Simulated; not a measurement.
# AlRu: what changed settings do

Aim: change settings of a sound input for AlRu at random, sound and unsound, see how each run ends, and step back from each failure until it runs.

Computed with an electronic-structure code (DFT PBE, scalar-relativistic, plane waves, PAW for the reference; the trials change it, as their inputs show, unless a step's input says otherwise).

16 further runs of the same task are left out: 5 that didn't finish, 11 set aside as unsound or not needed.

## 1. The structure to begin with

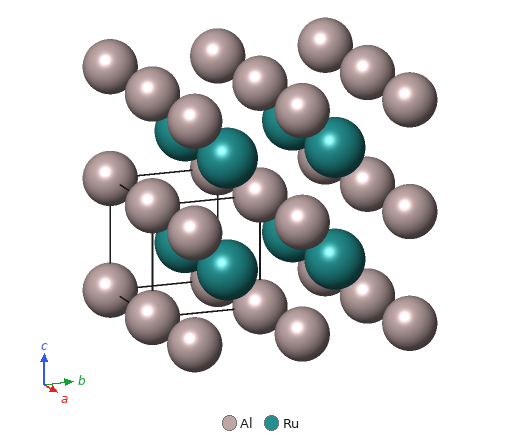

The starting structure, seen slightly off an axis (aluminium light grey, ruthenium teal). 2×2×2 cells are drawn. Atoms on the faces are drawn again on the opposite ones.

Structure file:

```
Al Ru
1.0
     2.98250    0.00000    0.00000
     0.00000    2.98250    0.00000
     0.00000    0.00000    2.98250
Al Ru
1 1
Direct
  0.00000 0.00000 0.00000
  0.50000 0.50000 0.50000
```

Source of the structure: the Materials Project (structure only). It is taken as it stands there.

## 2. The reference input

input.yaml reads:

```yaml
crystal:
  lattice:
    - [2.98249544, 0.0, 0.0]
    - [0.0, 2.98249544, 0.0]
    - [0.0, 0.0, 2.98249544]
  atoms:
    - { symbol: Al, position: [0.0, 0.0, 0.0] }
    - { symbol: Ru, position: [0.5, 0.5, 0.5] }
basis:
  ecutwfc: 420
kpoints:
  mp_grid: { grid: [6, 6, 6] }
hamiltonian:
  xc: pbe
scf:
  occupations: { method: gaussian, width: 0.1 }
output:
  forces: true
  stress: true
  eigenvalues: true
```

Its results, from an earlier run: -3208.7277 eV/atom at zero smearing, pressure 4.51 GPa, largest force 0.000 eV/Å, no gap on the mesh, in 6 SCF cycles and 2.2 s.

These settings were drawn at random to show what each does; none of the numbers is a converged property of the crystal. Energies are extrapolated to zero smearing. Many trials also carry a cap on SCF cycles, which stays when other changes are undone.

## 3. Trial 1

Edit input.yaml of step 2 so:

```diff
@@ -8,4 +8,5 @@
     - { symbol: Ru, position: [0.5, 0.5, 0.5] }
+total_charge: -0.1
 basis:
-  ecutwfc: 420
+  ecutwfc: 530
 kpoints:
@@ -16,2 +17,5 @@
   occupations: { method: gaussian, width: 0.1 }
+  mixing: { ndim: 12, preconditioner: none }
+  initial_density: { chi_scale: 0, normalization: atom }
+  max_iter: 91
 output:
```

Run with:

```console
$ dft run input.yaml --threads 1 --pin off --max-ram 1331MiB --backend cpu --events-out ev --progress --plain --runs-dir out
```

Standard output, cut to the lines that bear on the results:

```text
Warning: RAYON_NUM_THREADS=1 ignored (pool sized by the plan → 1); use --threads N
[...]
Pseudopotentials: kind: paw
Pseudopotential: Al, paw, valence charge 3, recommended cutoff 420 eV (normal), Al.paw
Pseudopotential: Ru, paw, valence charge 16, recommended cutoff 420 eV (normal), Ru.paw
Functional definition: PBE
[...]
Crystal: 2 atoms, lattice volume = 26.530 Å³
Basis set: ecut = 530 eV, 739 PW (Γ), exchange–correlation on 48×48×48 points (8 copies of the dense FFT grid, shifted against one another)
Bands: 14, of which v1, the nominal top of the filled ones, is band 10 counted from 1 (9 counted from 0)
Symmetry: 48 space group operations
Space group: Pm-3m (ITA 221), of the structure as read, at distance tolerance 3.0e-5 Å
k-points: 20 of 216
[...]
SCF iter   1: F=—  HF=-6416.902309 eV  |F-HF|=—  |Δ(HF+E_count)|=         —  Δρ=1.24e-1  dr2=4.80e0  ethr=3.10e-3  ⟨swp⟩=5.0  Hψ=1380  notcnv=0
[...]
SCF iter   8: F=-6415.844144 eV  HF=-6415.844144 eV  |F-HF|=1.36e-11  |Δ(HF+E_count)|=   5.56e-9  Δρ=7.53e-7  dr2=4.43e-11  ethr=1.50e-10  ⟨swp⟩=2.0  Hψ=866  notcnv=0
[...]
SCF converged after 8 iterations
Free energy (F): -6415.844144 eV
[...]
E sigma→0 (E₀):  -6415.839332 eV
Entropy (-TS):   -0.009624 eV (-4.812 meV/atom)
Fermi energy:    16.257689 eV
[...]
--- Forces (eV/Å), atoms counted from 1 ---
  atom   1  Al    -0.00000000     0.00000000     0.00000000
  atom   2  Ru     0.00000000    -0.00000000    -0.00000000
[...]
--- Stress (GPa, compression-positive) ---
        0.983177       0.000000       0.000000
       -0.000000       0.983177       0.000000
        0.000000       0.000000       0.983177
  P = ⅓ Tr σ = 0.9832 GPa (9.832 kbar)
--- Band table (eV; the first three rows and the last of 20) ---
  k-point 0: bands = ["-55.4197", "-25.3738", "-25.3738", "-25.3738", "6.5284", "12.7062", "12.7062", "16.5225", "16.5225", "16.5225", "22.3660", "22.3660", "22.3660", "27.2441"]
[...]
```

Wall time 3.6 s (1 thread of an x86-64 CPU, shared host); peak memory 0.28 GiB.

The run converges in 8 SCF iterations on 20 irreducible k-points: pressure 0.98 GPa (with the neutralising background of the charged cell), no gap on the mesh.

## 4. Trial 2

Edit input.yaml of step 2 so:

```diff
@@ -7,3 +7,3 @@
     - { symbol: Al, position: [0.0, 0.0, 0.0] }
-    - { symbol: Ru, position: [0.5, 0.5, 0.5] }
+    - { symbol: Ru, position: [0.5, 0.5, 0.5], spin: 0.1 }
 basis:
@@ -16,2 +16,3 @@
   occupations: { method: gaussian, width: 0.1 }
+  lower_state_search: "off"
 output:
@@ -20 +21,4 @@
   eigenvalues: true
+  populations: true
+magnetization:
+  spin_polarized: true
```

Run with:

```console
$ dft run input.yaml --threads 1 --pin off --max-ram 1331MiB --backend cpu --events-out ev --progress --plain --runs-dir out
```

Standard output, cut to the lines that bear on the results:

```text
Warning: RAYON_NUM_THREADS=1 ignored (pool sized by the plan → 1); use --threads N
[...]
Pseudopotentials: kind: paw
Pseudopotential: Al, paw, valence charge 3, recommended cutoff 420 eV (normal), Al.paw
Pseudopotential: Ru, paw, valence charge 16, recommended cutoff 420 eV (normal), Ru.paw
Functional definition: PBE
[...]
Crystal: 2 atoms, lattice volume = 26.530 Å³
Basis set: ecut = 420 eV, 485 PW (Γ), exchange–correlation on 40×40×40 points (8 copies of the dense FFT grid, shifted against one another)
Bands: 14, of which v1, the nominal top of the filled ones, is band 10 counted from 1 (9 counted from 0)
Symmetry: 48 space group operations
Space group: Pm-3m (ITA 221), of the structure as read, at distance tolerance 3.0e-5 Å
Magnetic group: BNS 221.92 (UNI 1594), of the structure as read, at distance tolerance 3.0e-5 Å
k-points: 20 of 216
[...]
Starting moments: Σ|m| = 0.1 μB on 1 of 2 sites
[...]
WARN: the starting moments were not kept: the SCF closed with an absolute magnetisation of 1.7e-4 μB, where they sum to 0.1 μB in size (1 site). That is at most 0.1 of that sum. Measured as dr2_m measures the in/out step, that magnetisation stands 1.4e-8 eV from none, at or under the [...]
Absolute magnetization: 0.0002 μB (∫|ρ↑−ρ↓|, with the PAW one-centre terms)
Spin contamination: 0.0000 ħ² per cell (⟨S²⟩ above its minimum at these occupations)
Per-site moments (μB) at R_I (Å): [(-2.8596975435929235e-6, 1.0654531873058894), (0.00015174808808658192, 1.0654531873058894)]
Free energy (F): -6417.462010 eV
[...]
E sigma→0 (E₀):  -6417.455488 eV
Entropy (-TS):   -0.013043 eV (-6.522 meV/atom)
Fermi energy:    16.162760 eV
[...]
--- Forces (eV/Å), atoms counted from 1 ---
  atom   1  Al    -0.00000000     0.00000000     0.00000000
  atom   2  Ru     0.00000000     0.00000000    -0.00000000
[...]
--- Stress (GPa, compression-positive) ---
        4.513408      -0.000000       0.000000
        0.000000       4.513408       0.000000
        0.000000      -0.000000       4.513408
  P = ⅓ Tr σ = 4.5134 GPa (45.134 kbar)
--- Band table (eV; the first three rows and the last of 40) ---
  k-point 0 ↑: bands = ["-55.5195", "-25.4682", "-25.4682", "-25.4682", "6.5782", "12.6834", "12.6834", "16.4633", "16.4633", "16.4633", "22.4143", "22.4143", "22.4143", "27.2745"]
[...]
--- Löwdin populations: 2 sites ---
  site symbol       q [e]    m [muB]
     0     Al      2.8588    -0.0000
     1     Ru     16.0388     0.0002
  spilling = 0.005391 (of n_electrons = 19.000000)
```

Wall time 6.9 s (1 thread of an x86-64 CPU, shared host); peak memory 0.29 GiB.

The run converges in 20 SCF iterations on 20 irreducible k-points: the reference's energy to 0.01 meV per atom, pressure 4.51 GPa, no gap on the mesh, cell moment 0.00 μB. It warns that the starting moments were lost.

## 5. Trial 3

Edit input.yaml of step 2 so:

```diff
@@ -15,3 +15,3 @@
 scf:
-  occupations: { method: gaussian, width: 0.1 }
+  occupations: { method: tetrahedron_uncorrected }
 output:
@@ -20 +20,2 @@
   eigenvalues: true
+accuracy: low
```

Run with:

```console
$ dft run input.yaml --threads 1 --pin off --max-ram 1331MiB --backend cpu --events-out ev --progress --plain --runs-dir out
```

Standard output, cut to the lines that bear on the results:

```text
Warning: RAYON_NUM_THREADS=1 ignored (pool sized by the plan → 1); use --threads N
[...]
Pseudopotentials: kind: paw
Pseudopotential: Al, paw, valence charge 3, recommended cutoff 420 eV (normal), Al.paw
Pseudopotential: Ru, paw, valence charge 16, recommended cutoff 420 eV (normal), Ru.paw
Functional definition: PBE
[...]
Crystal: 2 atoms, lattice volume = 26.530 Å³
Basis set: ecut = 420 eV, 485 PW (Γ), exchange–correlation on 40×40×40 points (8 copies of the dense FFT grid, shifted against one another)
Bands: 14, of which v1, the nominal top of the filled ones, is band 10 counted from 1 (9 counted from 0)
Symmetry: 48 space group operations
Space group: Pm-3m (ITA 221), of the structure as read, at distance tolerance 3.0e-5 Å
k-points: 20 of 216
[...]
SCF iter   1: F=—  HF=-6417.254598 eV  |F-HF|=—  |Δ(HF+E_count)|=         —  Δρ=5.41e-3  dr2=3.87e-3  ethr=1.77e-3  ⟨swp⟩=6.0  Hψ=1476  notcnv=0
[...]
SCF iter   6: F=-6417.253716 eV  HF=-6417.253716 eV  |F-HF|=3.97e-10  |Δ(HF+E_count)|=   1.29e-8  Δρ=3.23e-6  dr2=1.50e-9  ethr=5.26e-10  ⟨swp⟩=4.0  Hψ=831  notcnv=0
[...]
SCF converged after 6 iterations
Free energy (F): -6417.253716 eV
[...]
E sigma→0 (E₀):  -6417.253716 eV
Entropy (-TS):   -0.007413 eV (-3.706 meV/atom)
Fermi energy:    16.189605 eV
[...]
--- Forces (eV/Å), atoms counted from 1 ---
  atom   1  Al    -0.00000000     0.00000000    -0.00000000
  atom   2  Ru     0.00000000     0.00000000     0.00000000
[...]
--- Stress (GPa, compression-positive) ---
        6.233397      -0.000000       0.000000
       -0.000000       6.233397       0.000000
       -0.000000       0.000000       6.233397
  P = ⅓ Tr σ = 6.2334 GPa (62.334 kbar)
--- Band table (eV; the first three rows and the last of 20) ---
  k-point 0: bands = ["-55.4990", "-25.4509", "-25.4509", "-25.4509", "6.5809", "12.6825", "12.6825", "16.4762", "16.4762", "16.4762", "22.4209", "22.4209", "22.4209", "27.2804"]
[...]
```

It took 2 s on 1 thread of an x86-64 CPU, shared host; peak memory 0.28 GiB.

The run converges in 6 SCF iterations on 20 irreducible k-points: energy 101 meV per atom above the reference, pressure 6.23 GPa, no gap on the mesh.

## 6. Trial 4

input.yaml reads:

```yaml
crystal:
  lattice:
    - [2.98249544, 0.0, 0.0]
    - [0.0, 2.98249544, 0.0]
    - [0.0, 0.0, 2.98249544]
  atoms:
    - { symbol: Al, position: [0.0, 0.0, 0.0] }
    - { symbol: Ru, position: [0.5, 0.5670579399, 0.5] }
basis:
  ecutwfc: 420
  ecutrho_ratio: 8
kpoints:
  mp_grid: { grid: [6, 6, 6] }
hamiltonian:
  xc: blyp
scf:
  occupations: { method: gaussian, width: "0.02 Ry" }
output:
  forces: true
  stress: true
  eigenvalues: true
```

Run with:

```console
$ dft run input.yaml --threads 1 --pin off --max-ram 1331MiB --backend cpu --events-out ev --progress --plain --runs-dir out
```

Standard output, cut to the lines that bear on the results:

```text
Warning: RAYON_NUM_THREADS=1 ignored (pool sized by the plan → 1); use --threads N
[...]
Pseudopotentials: kind: paw
Pseudopotential: Al, paw, valence charge 3, recommended cutoff 420 eV (normal), Al.paw
Pseudopotential: Ru, paw, valence charge 16, recommended cutoff 420 eV (normal), Ru.paw
Functional definition: BLYP
[...]
Crystal: 2 atoms, lattice volume = 26.530 Å³
Basis set: ecut = 420 eV, 485 PW (Γ), exchange–correlation on 60×60×60 points (8 copies of the dense FFT grid, shifted against one another)
Bands: 14, of which v1, the nominal top of the filled ones, is band 10 counted from 1 (9 counted from 0)
Symmetry: 8 space group operations
Space group: P4mm (ITA 99), of the structure as read, at distance tolerance 3.0e-5 Å
k-points: 40 of 216 (time reversal used)
[...]
SCF iter   1: F=—  HF=-6434.116356 eV  |F-HF|=—  |Δ(HF+E_count)|=         —  Δρ=1.35e-2  dr2=5.40e-2  ethr=1.77e-3  ⟨swp⟩=5.0  Hψ=2680  notcnv=0
[...]
SCF iter   6: F=-6434.107462 eV  HF=-6434.107462 eV  |F-HF|=2.95e-8  |Δ(HF+E_count)|=   2.53e-7  Δρ=1.61e-5  dr2=3.33e-8  ethr=5.26e-10  ⟨swp⟩=5.4  Hψ=2590  notcnv=0
[...]
SCF converged after 6 iterations
Free energy (F): -6434.107462 eV
[...]
E sigma→0 (E₀):  -6434.077025 eV
Entropy (-TS):   -0.060873 eV (-30.437 meV/atom)
Fermi energy:    16.705016 eV
[...]
--- Forces (eV/Å), atoms counted from 1 ---
  atom   1  Al    -0.00000000     1.43243307     0.00000000
  atom   2  Ru    -0.00000000    -1.43236419     0.00000000
[...]
--- Stress (GPa, compression-positive) ---
       15.558632       0.000000       0.000000
        0.000000      12.212753       0.000000
        0.000000       0.000000      15.558632
  P = ⅓ Tr σ = 14.4433 GPa (144.433 kbar)
--- Band table (eV; the first three rows and the last of 40) ---
  k-point 0: bands = ["-54.9454", "-24.9053", "-24.9053", "-24.8988", "7.1954", "13.2050", "13.2318", "16.8887", "16.9403", "16.9403", "22.9906", "22.9906", "23.0420", "27.9860"]
[...]
```

Wall time 4 s (1 thread of an x86-64 CPU, shared host); peak memory 0.32 GiB.

The run converges in 6 SCF iterations on 40 irreducible k-points: pressure 14.44 GPa, largest force 1.432 eV/Å, no gap on the mesh. Forces of this functional on these PAW sets can be off by 10 %.

## 7. Trial 5

Edit input.yaml of step 2 so:

```diff
@@ -16,2 +16,4 @@
   occupations: { method: gaussian, width: 0.1 }
+  eigensolver: { kind: cg }
+  max_iter: 53
 output:
```

Run with:

```console
$ dft run input.yaml --threads 1 --pin off --max-ram 1331MiB --backend cpu --events-out ev --progress --plain --runs-dir out
```

Standard output:

```text
Error: YAML parse error: error: line 17 column 24: unknown variant `cg`, expected one of auto, dense, davidson, support_functions
  --> <input>:17:24
   |
15 | scf:
16 |   occupations: { method: gaussian, width: 0.1 }
17 |   eigensolver: { kind: cg }
   |                        ^ unknown variant `cg`, expected one of auto, dense, davidson, support_functions
18 |   max_iter: 53
19 | output:
   |
```

Wall time 0.06 s (1 thread, shared host); peak memory 0.04 GiB.

The program refuses the input.

With the solver set back no drawn change is left, and the reference run shows that this converges.

(Continued in part 2 of 2.)
